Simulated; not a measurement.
# Magnetocrystalline anisotropy of MnAu4

Spin–orbit coupling ties the moments of MnAu4 to the lattice. Along which direction, and how strongly?

Method: PBEsol; plane-wave spin-polarised DFT, collinear, default PAW files, self-consistent single point.

**1. The structure**

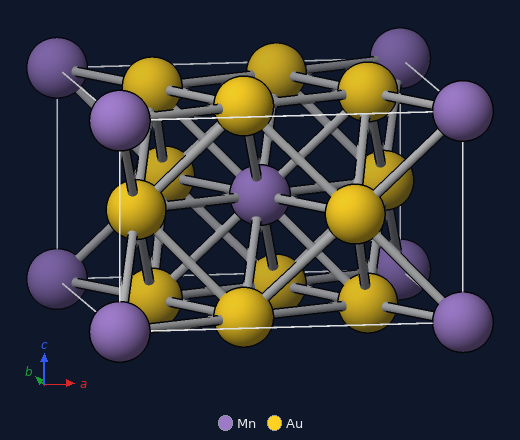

The starting structure, seen slightly off an axis (manganese light purple, gold yellow). This picture shows the conventional cell, with its axes. Some periodic images of atoms are drawn too.

**2. Self-consistent state**

The anisotropy is taken about the ferromagnetic state from the start «ferro +», the lowest with moments of 3 typed orders that finished (1 did not); other orders were not tried. Wavevectors q are in fractions of the reciprocal vectors of the smallest cell of the crystal, not of the conventional one.

input.yaml

```yaml
crystal:
  lattice:
    - [-3.2652766479, 3.2652766479, 2.0010586799]
    - [3.2652766479, -3.2652766479, 2.0010586799]
    - [3.2652766479, 3.2652766479, -2.0010586799]
  atoms:
    - { symbol: Mn, position: [0.0, 0.0, 0.0], spin: 3.5 }
    - { symbol: Au, position: [0.60154496, 0.79538826, 0.39693323] }
    - { symbol: Au, position: [0.79538826, 0.39845504, 0.1938433] }
    - { symbol: Au, position: [0.20461174, 0.60154496, 0.8061567] }
    - { symbol: Au, position: [0.39845504, 0.20461174, 0.60306677] }
magnetization:
  spin_polarized: true
kpoints:
  mp_grid: { grid: [14, 14, 14] }
hamiltonian:
  xc: pbesol
scf:
  occupations: { method: fermi_dirac, width: 0.1 }
  lower_state_search: "off"
checkpoint:
  write: ground.run
  compress: false
  write_wavefunctions: false
  write_every: 100000
```

On the command line:

```bash
> dft run input.yaml --threads 4 --pin off --max-ram 8192MiB --backend cpu --events-out ev --progress --plain --runs-dir out
```

Numbers of over 12 decimals in the logs are rounded to 6 here.

Output:

```text
Engine: dft, aarch64-unknown-linux-gnu
Pseudopotentials: kind: paw
Pseudopotential: Mn, paw, valence charge 15, recommended cutoff 420 eV (normal), Mn.paw
Pseudopotential: Au, paw, valence charge 19, recommended cutoff 420 eV (normal), Au.paw
Functional definition: PBEsol
  exchange = pbesol_x
  correlation = pbesol_c
Crystal: 5 atoms, lattice volume = 85.341 Å³
Basis set: ecut = 420 eV, 1671 PW (Γ)
Bands: 57, of which v1, the nominal top of the filled ones, is band 46 counted from 1 (45 counted from 0)
Symmetry: 8 space group operations
Space group: I4/m (ITA 87), of the structure as read, at distance tolerance 4.4e-5 Å
Magnetic group: BNS 87.75 (UNI 735), of the structure as read, at distance tolerance 4.4e-5 Å
k-points: 376 of 2744
Non-local potential: Mn, projectors of the file, l = 0: 3, l = 1: 2, l = 2: 3, l = 3: 1
Non-local potential: Au, projectors of the file, l = 0: 3, l = 1: 2, l = 2: 2, l = 3: 1
PAW form: soft (Blöchl's): semilocal exchange-correlation on the pseudo side does not see the compensation charge
PAW frozen core: Mn, regenerated for the run's functional, and the local potential with it (the file was generated under x = pbe(κ = 0.804, μ = 0.219515), c = pbe(β = 0.066725))
PAW frozen core: Au, regenerated for the run's functional, and the local potential with it (the file was generated under x = pbe(κ = 0.804, μ = 0.219515), c = pbe(β = 0.066725))
PAW one-centre angular grid: Mn, 590 points (default); XC on 64 Gauss nodes
PAW one-centre angular grid: Au, 590 points (default); XC on 64 Gauss nodes
Initial density: superposition of atomic densities (chi_scale 0.1, normalization cell, long waves kept (reshape's long-wave potential 0.01 eV rms))
Starting moments: Σ|m| = 3.5 μB on 1 of 5 sites
Initial wavefunctions: pseudopotential atomic-orbital guess
Functional: x = pbesol(κ = 0.804, μ = 0.123457), c = pbesol(β = 0.046)
SCF iter   1: F=—  HF=-55924.632642 eV  |F-HF|=—  |Δ(HF+E_count)|=         —  Δρ=3.55e-1 (↑1.44e-1 ↓3.55e-1)  dr2=2.92e2  dr2_m=1.15e1  M=0.160 μB ∫|m|=0.299 μB  β_m=0.30  ethr=3.10e-3  ⟨swp⟩=5.6  Hψ=135009  notcnv=0  defer=540
preconditioner: auto → Kerker (q_TF=auto, 2.758 Å⁻¹)  [metal: Δε(μ)=0.001 eV  Ē_g=9.019 eV  σ=0.100 eV  W_gap=0.00  n_scr=36 (ndim 8)  ℏωp=28.7 eV  f_vac=0.000  D(μ)=6.29/eV (n_scr^D=62)]
spin=Collinear: Kerker preconditioning applied to the charge; magnetization (m = ρ↑ − ρ↓) channel mixes plain (no charge-response kernel on spin).
SCF iter   2: F=—  HF=-55902.186089 eV  |F-HF|=—  |Δ(HF+E_count)|=    2.24e1  Δρ=1.25e-1 (↑1.25e-1 ↓8.85e-2)  dr2=2.70e1  dr2_m=3.14e-1  M=3.405 μB ∫|m|=3.531 μB  β_m=0.30  ethr=3.10e-3  ⟨swp⟩=4.0  Hψ=103005  notcnv=0  defer=1965
SCF iter   3: F=—  HF=-55898.144526 eV  |F-HF|=—  |Δ(HF+E_count)|=    4.04e0  Δρ=4.54e-2 (↑2.49e-2 ↓4.54e-2)  dr2=3.45e0  dr2_m=2.92e-1  M=3.783 μB ∫|m|=4.010 μB  β_m=0.30  ethr=3.10e-3  ⟨swp⟩=3.7  Hψ=94773  notcnv=0  defer=1791
SCF iter   4: F=—  HF=-55897.499972 eV  |F-HF|=—  |Δ(HF+E_count)|=   6.45e-1  Δρ=4.15e-2 (↑4.15e-2 ↓1.01e-2)  dr2=2.63e0  dr2_m=3.60e-1  M=3.735 μB ∫|m|=3.981 μB  β_m=0.30  ethr=3.10e-3  ⟨swp⟩=2.6  Hψ=78931  notcnv=0  defer=1840
SCF iter   5: F=—  HF=-55897.637217 eV  |F-HF|=—  |Δ(HF+E_count)|=   1.37e-1  Δρ=4.68e-2 (↑1.57e-2 ↓4.68e-2)  dr2=3.10e0  dr2_m=2.53e-1  M=3.999 μB ∫|m|=4.233 μB  β_m=0.30  ethr=2.89e-3  ⟨swp⟩=3.1  Hψ=74225  notcnv=0  defer=1840
SCF iter   6: F=—  HF=-55897.379124 eV  |F-HF|=—  |Δ(HF+E_count)|=   2.58e-1  Δρ=3.02e-2 (↑1.07e-2 ↓3.02e-2)  dr2=5.89e-1  dr2_m=3.03e-1  M=4.071 μB ∫|m|=4.338 μB  β_m=0.30  ethr=2.89e-3  ⟨swp⟩=2.0  Hψ=57693  notcnv=0  defer=1836
SCF iter   7: F=—  HF=-55897.334525 eV  |F-HF|=—  |Δ(HF+E_count)|=   4.46e-2  Δρ=1.68e-2 (↑1.68e-2 ↓1.44e-2)  dr2=9.07e-3  dr2_m=1.88e-1  M=4.047 μB ∫|m|=4.341 μB  β_m=0.30  ethr=6.47e-4  ⟨swp⟩=2.2  Hψ=49997  notcnv=0  defer=1836
Mixer restart at iter 7: flushing history
spin-set hold released at iteration 7 (the charge has settled, or the pull on large starting moments outlasts its swing): the magnetisation degrees of freedom join the quasi-Newton model from the next iteration; the mixer history was flushed
SCF iter   8: F=—  HF=-55897.350761 eV  |F-HF|=—  |Δ(HF+E_count)|=   1.62e-2  Δρ=1.21e-2 (↑1.20e-2 ↓1.21e-2)  dr2=2.61e-3  dr2_m=1.12e-1  M=4.073 μB ∫|m|=4.377 μB  β_m=0.65  ethr=9.97e-6  ⟨swp⟩=2.0  Hψ=64363  notcnv=0  defer=1818
SCF iter   9: F=—  HF=-55897.383875 eV  |F-HF|=—  |Δ(HF+E_count)|=   3.31e-2  Δρ=5.79e-3 (↑5.79e-3 ↓2.81e-3)  dr2=5.23e-2  dr2_m=1.88e-3  M=4.113 μB ∫|m|=4.450 μB  β_m=0.51  ethr=2.87e-6  ⟨swp⟩=2.5  Hψ=81350  notcnv=0  defer=1818
SCF iter  10: F=—  HF=-55897.376043 eV  |F-HF|=—  |Δ(HF+E_count)|=   7.83e-3  Δρ=4.22e-4 (↑3.11e-4 ↓4.22e-4)  dr2=4.27e-4  dr2_m=3.84e-5  M=4.136 μB ∫|m|=4.474 μB  β_m=0.68  ethr=2.87e-6  ⟨swp⟩=2.0  Hψ=83126  notcnv=0  defer=1818
SCF iter  11: F=—  HF=-55897.375988 eV  |F-HF|=—  |Δ(HF+E_count)|=   5.52e-5  Δρ=1.44e-4 (↑1.31e-4 ↓1.44e-4)  dr2=1.26e-4  dr2_m=1.36e-6  M=4.134 μB ∫|m|=4.473 μB  β_m=0.84  ethr=4.70e-7  ⟨swp⟩=1.6  Hψ=58974  notcnv=0  defer=1815
SCF iter  12: F=—  HF=-55897.375968 eV  |F-HF|=—  |Δ(HF+E_count)|=   2.01e-5  Δρ=4.38e-5 (↑3.90e-5 ↓4.38e-5)  dr2=1.27e-5  dr2_m=3.31e-8  M=4.134 μB ∫|m|=4.472 μB  β_m=0.88  ethr=1.38e-7  ⟨swp⟩=1.1  Hψ=41248  notcnv=0  defer=1815
SCF iter  13: F=—  HF=-55897.375964 eV  |F-HF|=—  |Δ(HF+E_count)|=   4.36e-6  Δρ=9.50e-6 (↑9.50e-6 ↓8.77e-6)  dr2=2.05e-7  dr2_m=2.32e-8  M=4.134 μB ∫|m|=4.472 μB  β_m=0.94  ethr=1.39e-8  ⟨swp⟩=1.9  Hψ=54417  notcnv=0  defer=1815
iter 14 met the thresholds in force, and the SCF goes on: an eigenvalue changes by 1.74 meV, over its tolerance of 0.50 meV (output.eigenvalues, Limitations)
SCF iter  14: F=-55897.375964 eV  HF=-55897.375964 eV  |F-HF|=8.08e-8  |Δ(HF+E_count)|=   3.36e-8  Δρ=5.80e-6 (↑5.80e-6 ↓4.37e-6)  dr2=9.10e-8  dr2_m=9.97e-10  M=4.133 μB ∫|m|=4.472 μB  β_m=0.97  ethr=1.10e-10  ⟨swp⟩=9.5  Hψ=141587  notcnv=0
SCF iter  15: F=-55897.375964 eV  HF=-55897.375964 eV  |F-HF|=2.98e-9  |Δ(HF+E_count)|=   1.11e-8  Δρ=1.14e-6 (↑1.14e-6 ↓1.04e-6)  dr2=4.06e-9  dr2_m=1.47e-11  M=4.133 μB ∫|m|=4.472 μB  ethr=1.00e-10  ⟨swp⟩=1.0  Hψ=99057  notcnv=0
SCF 1 converged in 15 iterations: F = -55897.375964 eV  dr2 = 4.06e-9
[...]
SCF converged after 15 iterations
an eigenvalue changed by more than its tolerance at an iteration that met the thresholds in force, so the SCF went on 1 time: the last check found none over its tolerance
Magnetization: 4.1335 μB (47.5667 up, 43.4333 down)
Absolute magnetization: 4.4775 μB (∫|ρ↑−ρ↓|, with the PAW one-centre terms)
Spin contamination: 0.2802 ħ² per cell (⟨S²⟩ above its minimum at these occupations)
Per-site moments (μB) at R_I (Å): [(3.997448, 1.178713), (0.025904, 1.175107), (0.025904, 1.175107), (0.025904, 1.175107), (0.025904, 1.175107)]
Free energy (F): -55897.375964 eV
Harris-Foulkes:  -55897.375964 eV  (|F-HF|=2.98e-9)
Internal energy: -55897.323232 eV  (E = F + TS)
E sigma→0 (E₀):  -55897.349598 eV
Entropy (-TS):   -0.052732 eV (-10.546 meV/atom)
Fermi energy:    18.851723 eV
--- Per-component energies (eV) ---
  E_band       = -1153.234723
  E_kinetic    = 2715.409073
  E_local      = -8952.047896  (includes V_loc(G=0)·N_el)
  E_nonlocal   = 558.438798
  E_hartree    = 3761.468277
  E_xc         = -1016.785723
  E_vxc        = -1240.289225  (∫ρ·V_xc dr)
  E_paw        = -39536.688490  (= ΣΔE_a)
  E_vpaw       = -1757.689946  (= ΣTr[D̂ρ^β])
  E_aug_tail   = 0.005610  (compensation charges beyond the density's cutoff)
  E_ewald      = -13428.530447
  E_core_change = 1.407567  (= ΣΔE_core)
  E_smearing   = -0.052732  (= −TS)
  E_closure    = 0.000000  (closes the sum)
  Σ components = -55897.375964   (vs F -55897.375964, Δ=0.00e0)
```

Wall time 96 s (4 threads of Arm Neoverse V1, shared host); peak memory 2.1 GiB; 5.8 min of CPU time.

Site moment by atom:

| atom | site moment (μB) |
| --- | --- |
| Mn1 | 4.00 |
| Au2 | 0.03 |
| Au3 | 0.03 |
| Au4 | 0.03 |
| Au5 | 0.03 |

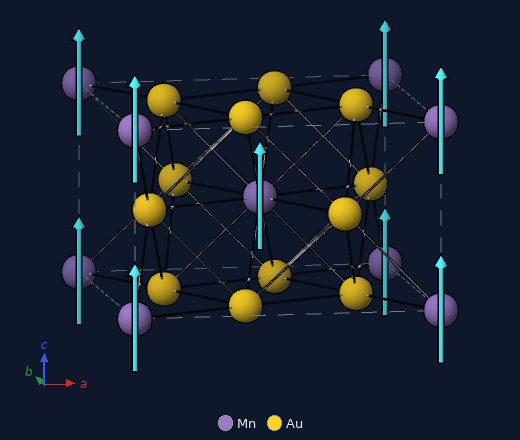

Site moment as arrows, the longest 4.00 μB. Up and down stand for the sign. Arrows give size and sign along the axis of quantisation, drawn up and down the page. Some periodic images of atoms are drawn too.

**3. Anisotropy on a 10×10×10 mesh**

Without spin–orbit coupling the computed energy does not depend on the moments' direction. This run adds it in second variation and turns the moments along several directions.

input.yaml, the sections that differ from step 2:

```yaml
crystal:
  lattice:
    - [-3.2652766479, 3.2652766479, 2.0010586799]
    - [3.2652766479, -3.2652766479, 2.0010586799]
    - [3.2652766479, 3.2652766479, -2.0010586799]
  atoms:
    - { symbol: Mn, position: [0.0, 0.0, 0.0], spin: 4.0 }
    - { symbol: Au, position: [0.60154496, 0.79538826, 0.39693323] }
    - { symbol: Au, position: [0.79538826, 0.39845504, 0.1938433] }
    - { symbol: Au, position: [0.20461174, 0.60154496, 0.8061567] }
    - { symbol: Au, position: [0.39845504, 0.20461174, 0.60306677] }
output:
  eigenstates:
    nscf_kmesh: { grid: [10, 10, 10] }
    top_band: c92
    magnetocrystalline_anisotropy: {}
checkpoint:
  read: ground.run
# magnetization, kpoints, hamiltonian, scf: as in step 2
```

Output:

```text
Warning: checkpoint.read: spin seed differs: saved …, current 072225621599…; the loaded state replaces the seed-built initial guess (but the starting_ns of a DFT+U solve that opens without the state's occupation matrices), so the run may converge into the producing seed's basin, or, where the symmetry group that follows from this deck's starting moments and starting_ns does not hold the saved magnetisation, lose that [...]
[...]
Crystal: 5 atoms, lattice volume = 85.341 Å³
Basis set: ecut = 420 eV, 1671 PW (Γ)
Bands: 57, of which v1, the nominal top of the filled ones, is band 46 counted from 1 (45 counted from 0)
Symmetry: 8 space group operations
[...]
k-points: 376 of 2744
[...]
Starting moments: Σ|m| = 4 μB on 1 of 5 sites; this step starts from the density that it was given
[...]
iter 1 solved again at ethr=4.77e-9 eV; its pass at ethr=3.10e-3 eV (dr2=4.34e-6 eV) is discarded
[...]
SCF iter   2: F=-55897.375964 eV  HF=-55897.375964 eV  |F-HF|=3.64e-10  |Δ(HF+E_count)|=   4.58e-8  Δρ=4.43e-7 (↑4.43e-7 ↓4.42e-7)  dr2=7.88e-10  dr2_m=4.13e-12  M=4.133 μB ∫|m|=4.472 μB  ethr=4.76e-12  ⟨swp⟩=6.8  Hψ=139380  notcnv=0
SCF 1 converged in 2 iterations: F = -55897.375964 eV  dr2 = 7.88e-10
[...]
NSCF: frozen V_eff on 144 k-points
Magnetocrystalline anisotropy: 0 of 144 k-points coupled
Magnetocrystalline anisotropy: 57 of 144 k-points coupled
Magnetocrystalline anisotropy: 114 of 144 k-points coupled
Magnetocrystalline anisotropy: 144 of 144 k-points coupled
SCF converged after 2 iterations
Magnetization: 4.1335 μB (47.5667 up, 43.4333 down)
Absolute magnetization: 4.4775 μB (∫|ρ↑−ρ↓|, with the PAW one-centre terms)
[...]
Per-site moments (μB) at R_I (Å): [(3.997446, 1.178713), (0.025904, 1.175107), (0.025904, 1.175107), (0.025904, 1.175107), (0.025904, 1.175107)]
Free energy (F): -55897.375964 eV
[...]
Internal energy: -55897.323232 eV  (E = F + TS)
E sigma→0 (E₀):  -55897.349598 eV
Entropy (-TS):   -0.052732 eV (-10.546 meV/atom)
Fermi energy:    18.851716 eV
[...]
--- Band table (eV; the first three rows and the last of 752) ---
  k-point 0 ↑: bands = [... 42 lower, 16.6841, 16.7547, 17.1318, 17.1318, 19.9315, 20.4894, 20.4894, 21.1869, ... 7 higher]
  k-point 1 ↑: bands = [... 42 lower, 16.6087, 16.7126, 17.1535, 17.1905, 19.4338, 20.4479, 20.5407, 21.7552, ... 7 higher]
  k-point 2 ↑: bands = [... 42 lower, 16.6292, 16.6436, 17.2025, 17.2840, 18.7013, 20.3652, 20.6145, 22.7268, ... 7 higher]
  k-point 375 ↓: bands = [... 42 lower, 17.1092, 17.1092, 20.2577, 20.3288, 20.3288, 20.3384, 20.4703, 20.5847, ... 7 higher]
```

The job ended after 2.9 min (4 threads; peak memory 2.1 GiB; 11 min of CPU time).

Read from the output:

- free energy: -55897.3760 eV
- magnetization: 4.133 μB
- symmetry operations: 8
- final state: ferromagnetic
- kernel scale: 1.010
- Goldstone residual: 0.008722
- uniaxial constants K1, K2: 0.01458, -0.002015 meV
- K1, K2 by tetrahedra: 0.04544, 0.03979 meV

Force theorem, second variation; meV a cell from the first direction. Anisotropy, by row:

| x | y | z | energy (meV) | energy tetrahedra (meV) | beyond first order (meV) | spread (meV) | spread tetrahedra (meV) | on atom Mn1 (meV) | on atom Au2 (meV) | on atom Au3 (meV) | on atom Au4 (meV) | on atom Au5 (meV) |
| --- | --- | --- | --- | --- | --- | --- | --- | --- | --- | --- | --- | --- |
| 0 | 0 | 1 | 0 | 0 | 4.44e-4 | 0 | 0 | 0 | 0 | 0 | 0 | 0 |
| -0.7071 | 0.7071 | 0 | 0.01284 | 0.08509 | 6.22e-4 | 0.2988 | 1.048 | -0.07414 | -0.1344 | 0.1811 | 0.1811 | -0.1344 |
| -0.9659 | 0.2588 | 0 | 0.01289 | 0.08479 | 6.38e-4 | 0.2842 | 0.9486 | -0.07392 | -0.1653 | 0.2118 | 0.2118 | -0.1653 |
| -0.9659 | -0.2588 | 0 | 0.01198 | 0.08581 | 6.35e-4 | 0.2409 | 0.8498 | -0.0739 | -0.007942 | 0.05363 | 0.05363 | -0.007942 |
| -0.5 | 0.5 | 0.7071 | 0.006855 | 0.03263 | 6.14e-4 | 0.4369 | 0.8025 | -0.03723 | -0.06741 | 0.0913 | 0.0913 | -0.06741 |
| 0.5 | -0.5 | 0.7071 | 0.006855 | 0.03263 | 6.14e-4 | 0.4363 | 0.789 | -0.03723 | -0.06741 | 0.0913 | 0.0913 | -0.06741 |

Energies count from the first direction. The columns «spread» are the scatter between sub-meshes. A cell here is the cell of the run, with 5 atoms. «Beyond first order» is the run's estimate of what its approximation leaves out. The last columns give the parts found on single atoms, which need not add up to the whole.

The directions spread over 0.0129 meV a cell, the easiest of those tried, (0.00, 0.00, 1.00), lying 0° from the conventional c axis. The largest of the run's measures of uncertainty (scatter between sub-meshes where computed, gap between the sums, terms beyond first order) is 1.05 meV.

**4. Anisotropy on a 16×16×16 mesh**

Differences of this size are sensitive to the sampling, so the pass is repeated on another mesh.

Edit input.yaml of step 3 so:

```diff
@@ -22,3 +22,3 @@
   eigenstates:
-    nscf_kmesh: { grid: [10, 10, 10] }
+    nscf_kmesh: { grid: [16, 16, 16] }
     top_band: c92
```

Output:

```text
[...]
Crystal: 5 atoms, lattice volume = 85.341 Å³
Basis set: ecut = 420 eV, 1671 PW (Γ)
Bands: 57, of which v1, the nominal top of the filled ones, is band 46 counted from 1 (45 counted from 0)
Symmetry: 8 space group operations
[...]
k-points: 376 of 2744
[...]
SCF iter   2: F=-55897.375964 eV  HF=-55897.375964 eV  |F-HF|=3.64e-10  |Δ(HF+E_count)|=   4.58e-8  Δρ=4.43e-7 (↑4.43e-7 ↓4.42e-7)  dr2=7.88e-10  dr2_m=4.13e-12  M=4.133 μB ∫|m|=4.472 μB  ethr=4.76e-12  ⟨swp⟩=6.8  Hψ=139380  notcnv=0
SCF 1 converged in 2 iterations: F = -55897.375964 eV  dr2 = 7.88e-10
[...]
Magnetocrystalline anisotropy: 0 of 554 k-points coupled
Magnetocrystalline anisotropy: 57 of 554 k-points coupled
[...]
Magnetocrystalline anisotropy: 554 of 554 k-points coupled
SCF converged after 2 iterations
Magnetization: 4.1335 μB (47.5667 up, 43.4333 down)
Absolute magnetization: 4.4775 μB (∫|ρ↑−ρ↓|, with the PAW one-centre terms)
[...]
Per-site moments (μB) at R_I (Å): [(3.997446, 1.178713), (0.025904, 1.175107), (0.025904, 1.175107), (0.025904, 1.175107), (0.025904, 1.175107)]
Free energy (F): -55897.375964 eV
[...]
Internal energy: -55897.323232 eV  (E = F + TS)
E sigma→0 (E₀):  -55897.349598 eV
Entropy (-TS):   -0.052732 eV (-10.546 meV/atom)
Fermi energy:    18.851716 eV
[...]
--- Band table (eV; the first three rows and the last of 752) ---
  k-point 0 ↑: bands = [... 42 lower, 16.6841, 16.7547, 17.1318, 17.1318, 19.9315, 20.4894, 20.4894, 21.1869, ... 7 higher]
  k-point 1 ↑: bands = [... 42 lower, 16.6087, 16.7126, 17.1535, 17.1905, 19.4338, 20.4479, 20.5407, 21.7552, ... 7 higher]
  k-point 2 ↑: bands = [... 42 lower, 16.6292, 16.6436, 17.2025, 17.2840, 18.7013, 20.3652, 20.6145, 22.7268, ... 7 higher]
  k-point 375 ↓: bands = [... 42 lower, 17.1092, 17.1092, 20.2577, 20.3288, 20.3288, 20.3384, 20.4703, 20.5847, ... 7 higher]
```

It took 7.3 min on 4 threads; peak memory 3.1 GiB; 28 min of CPU time.

Numbers from this step:

```
free energy               : -55897.3760 eV
magnetization             : 4.133 μB
symmetry operations       : 8
final state               : ferromagnetic
kernel scale              : 1.011
Goldstone residual        : 0.008774
uniaxial constants K1, K2 : 0.07929, 0.001791 meV
K1, K2 by tetrahedra      : 0.1323, -0.007439 meV
```

[end of part 1 of 2]

[Logs and program files are shortened in this print: banners, set-up blocks, solver, clock and traceback lines can be left out without a mark of their own.]

[Logs are printed without paths, hosts, clocks, repeated set-up lines and the standing remarks that a program may print on its own settings, such as how far it seeks lower states.]

[Hosts, paths, dates, database ids (printed as entryN), source tags and the programs' standing remarks are cut or masked in the printed files.]

[Where a cell is said to come from a database of computed structures, the database is the Materials Project.]
